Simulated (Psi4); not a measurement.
**C4H5N (pyrrole): SVWN5/def2-SVP**

What is the energy change on altering one bond length of C4H5N (pyrrole) at SVWN5/def2-SVP? 

The results are computed with Psi4 1.11.

**Experimental background.**

From NIST CCCBDB, for the gas: dipole moment 1.84 D.

The session ends by setting its results against them.

## (1) Starting point

C4H5N has 10 atoms, charge 0, and is taken as a singlet. SMILES: `c1cc[nH]c1`. Geometry: relaxed at PBE0-D4/def2-TZVP.

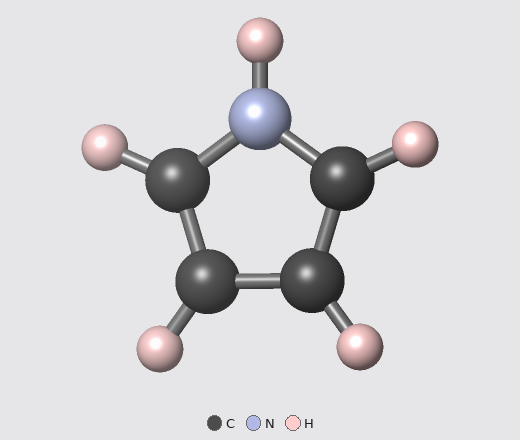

The structure, seen from a chosen angle (carbon dark grey, nitrogen light blue, hydrogen pink).

## (2) A single-point energy at SVWN5/def2-SVP

run.py reads:

```python
import psi4

psi4.set_memory(1600000000)
psi4.set_num_threads(1)
psi4.set_output_file('run.log', False)

m = psi4.geometry("""
C
C 1 1.41651
C 2 1.371145 1 107.32524
N 3 1.363408 2 107.69373 1 0.00446
C 4 1.363405 3 109.96059 2 -0.00479
H 1 1.078574 5 125.73119 4 179.99894
H 2 1.078561 3 125.74005 4 -179.99338
H 3 1.077875 4 121.34147 5 -179.99619
H 4 1.003068 5 125.02304 1 -179.99835
H 5 1.078006 4 121.33482 9 -0.00113
symmetry c1
""")

psi4.set_options({
    'basis': 'def2-SVP',
    'puream': True,
    'e_convergence': 1e-09,
    'd_convergence': 1e-08,
    'scf_type': 'pk',
    'dft_radial_points': 99,
    'dft_spherical_points': 590,
})

energy_value, wavefunction = psi4.energy('scf', dft_functional={"name": "SVWN5", "x_functionals": {"LDA_X": {}}, "c_functionals": {"LDA_C_VWN": {}}}, return_wfn=True)
psi4.oeprop(wavefunction, 'WIBERG_LOWDIN_INDICES', 'QUADRUPOLE', 'MAYER_INDICES')
print(f'scf energy: {energy_value:.10f} Eh')
```

The run is started by

```
$ python run.py
```

run.log:

```text
h
    h
    h

    -----------------------------------------------------------------------

    Memory:     1.5 GiB
    Threads:    1
                ecpint, einsums, f̶o̶r̶t̶e̶, gauxc, gcp, g̶d̶m̶a̶, geometric, g̶p̶u̶_̶d̶f̶c̶c̶,
                i̶n̶t̶e̶g̶r̶a̶t̶o̶r̶x̶x̶, i̶p̶i̶, libefp, m̶d̶i̶, m̶p̶2̶d̶, m̶r̶c̶c̶, ooo,
                o̶p̶e̶n̶f̶e̶r̶m̶i̶o̶n̶p̶s̶i̶4̶, pcmsolver, p̶s̶i̶4̶f̶o̶c̶k̶c̶i̶, p̶s̶i̶x̶a̶s̶,
                p̶y̶e̶i̶n̶s̶u̶m̶s̶, r̶e̶s̶p̶, s̶i̶m̶i̶n̶t̶, s̶n̶s̶m̶p̶2̶,
                v̶2̶r̶d̶m̶_̶c̶a̶s̶s̶c̶f̶

   => Loading Basis Set <=

    Name: DEF2-SVP
    Role: ORBITAL
    Keyword: BASIS

         ---------------------------------------------------------
                                   SCF
                              RKS Reference
                        1 Threads,   1525 MiB Core
         ---------------------------------------------------------

[... 94 lines left out ...]
    Weights Tolerance      =       1.00E-15
[... 52 lines left out ...]
   @RKS iter   3:  -208.14199764716449   -1.22232e+00   1.50963e-03 ADIIS/DIIS
[... 4 lines left out ...]
   @RKS iter   8:  -208.15332761539392   -6.17708e-07   9.06863e-07 DIIS
[... 4 lines left out ...]
  Energy and wave function converged.
[... 38 lines left out ...]
    Two-Electron Energy =                 261.0565182536552697
[... 18 lines left out ...]
 Dipole X            :         -0.0000676            0.0001726            0.0001050
[... 20 lines left out ...]
 Dipole Z            :          0.0001475           -0.0001556           -0.0000081
[... 58 lines left out ...]
                 6                   7                   8                   9                  10

    1     0.94170242839480     0.05135339227895     0.01306011973237     0.01552572719020     0.05925308702865
    2     0.05134701265253     0.94171104649961     0.05926376085537     0.01552547604396     0.01306305907214
    3     0.01180244684185     0.06160101651906     0.95182092208904     0.05581456379455     0.01614489139226
[... 6 lines of this table left out ...]
   10     0.00279589088848     0.00103554648821     0.00110397153682     0.00436946535736     0.00000000000000

  Atomic Valences:

 #  #
 Irrep: 1
      1:    4.271873169366420
      2:    4.271858269158132
      3:    4.300585172201921
      4:    3.996644519605635
      5:    4.300607292937607
      6:    1.087346007536761
      7:    1.087350583497287
      8:    1.089692356034424
      9:    1.130245352240763
     10:    1.089646465178842
```

The script printed:

```text
scf energy: -208.1533276196 Eh
```

Run time: 13 s. Hardware: 1 thread of Intel Xeon Platinum 8488C (Sapphire Rapids), shared host; peak memory 0.73 GiB.

## (3) The distorted shape: energy and forces at SVWN5/def2-SVP

calc.inp reads:

```
memory 1.6 GB

molecule {
  0 1
  C
  C 1 1.41651
  C 2 1.371145 1 107.32524
  N 3 1.363408 2 107.69373 1 0.00446
  C 4 1.363405 3 109.96059 2 -0.00479
  H 1 2.3729 5 125.73118 4 179.99894
  H 2 1.078561 3 125.74005 4 -179.99338
  H 3 1.077875 4 121.34147 5 -179.99619
  H 4 1.003068 5 125.02304 1 -179.99835
  H 5 1.078006 4 121.33482 9 -0.00113
  symmetry c1
  no_reorient
  no_com
}

set {
  basis                def2-SVP
  reference            rks
  puream               true
  e_convergence        1e-09
  d_convergence        1e-08
  scf_type             pk
  dft_radial_points    99
  dft_spherical_points 590
}

e_tot, wfn = gradient("scf", dft_functional={"name": "SVWN5", "x_functionals": {"LDA_X": {}}, "c_functionals": {"LDA_C_VWN": {}}}, return_wfn=True)
```

The run is started by

```
$ psi4 calc.inp calc.out -n 1
```

calc.out:

```text
Psi4 1.11 release

gradient() will perform analytic gradient computation.

   => Loading Basis Set <=

    Name: DEF2-SVP
    Role: ORBITAL
    Keyword: BASIS

         ---------------------------------------------------------
                                   SCF
                              RKS Reference
                        1 Threads,   1525 MiB Core
         ---------------------------------------------------------

  ==> Geometry <==

    Molecular point group: c1
    Full point group: C1

    Geometry (in Angstrom), charge = 0, multiplicity = 1:

[... 87 lines left out ...]
    Weights Tolerance      =       1.00E-15
[... 52 lines left out ...]
   @RKS iter   3:  -207.74971281860880   -3.87572e+00   4.93394e-03 DIIS/ADIIS
[... 4 lines left out ...]
   @RKS iter   8:  -207.97210921435590   -6.58127e-03   2.72117e-04 DIIS/ADIIS
[... 4 lines left out ...]
   @RKS iter  13:  -207.97273050011171   -2.64561e-07   1.59458e-06 DIIS
[... 35 lines left out ...]
  @RKS Final Energy:  -207.97273052204420
[... 7 lines left out ...]
    Empirical Dispersion Energy =           0.0000000000000000
[... 18 lines left out ...]
 Dipole Z            :          0.9510884           -0.6746609            0.2764275
[... 74 lines left out ...]
    XC_LDA_C_VWN:  1.00E-15
    XC_LDA_X:  1.00E-15

   => Molecular Quadrature <=

    Radial Scheme          =       TREUTLER
    Pruning Scheme         =           NONE
    Nuclear Scheme         =       TREUTLER

    Blocking Scheme        =         OCTREE
    BS radius alpha        =              1
    Pruning alpha          =              1
    Radial Points          =             99
    Spherical Points       =            590
    Total Points           =         548221
    Total Blocks           =           3841
    Max Points             =            256
    Max Functions          =             95
    Weights Tolerance      =       1.00E-15

  -Total Gradient:
     Atom            X                  Y                   Z
    ------   -----------------  -----------------  -----------------
       1       -0.000000647843    -0.024258813725     0.007348732246
       2        0.000005591984    -0.018369853807     0.012363761377
       3       -0.000011731052     0.004289674572     0.014348554888
[... 6 lines of this table left out ...]
      10        0.000000432679     0.005846381610     0.013200912002

	total time  =          4 seconds =       0.07 minutes

    Psi4 run time: 0:00:17.54
```

Wall time 19 s (1 thread of Intel Xeon Platinum 8488C (Sapphire Rapids), shared host); peak memory 0.72 GiB.

## (4) Results

Level: SVWN5/def2-SVP.

| quantity | value |
| --- | --- |
| first shape: total energy | -208.15333 Eh |
| first shape: dipole moment | 2.06 D |
| first shape: HOMO energy | -5.13 eV |
| first shape: LUMO energy | 0.18 eV |
| first shape: HOMO–LUMO gap | 5.30 eV |
| distorted shape: total energy | -207.97273 Eh |
| distorted shape: dipole moment | 2.98 D |
| distorted shape: HOMO energy | -5.44 eV |
| distorted shape: LUMO energy | -3.94 eV |
| distorted shape: HOMO–LUMO gap | 1.50 eV |
| distorted shape: largest force on an atom | 2.733 eV/Å |
| energy change with the C1–H6 bond stretched from 1.079 to 2.373 Å | 4.914 eV |

One bond (distorted shape) is far stretched, which a spin-restricted single reference describes badly; a broken-symmetry solution may lie lower. With the C1–H6 bond stretched from 1.079 to 2.373 Å the energy rises by 4.91 eV (113 kcal/mol). The first shape isn't relaxed at this level, so the change isn't measured from a minimum. A restricted reference can't describe the breaking bond well at this length. Experiment gives 1.84 D for the dipole moment (NIST CCCBDB), so the computed value is 0.22 D (12 %) too high.
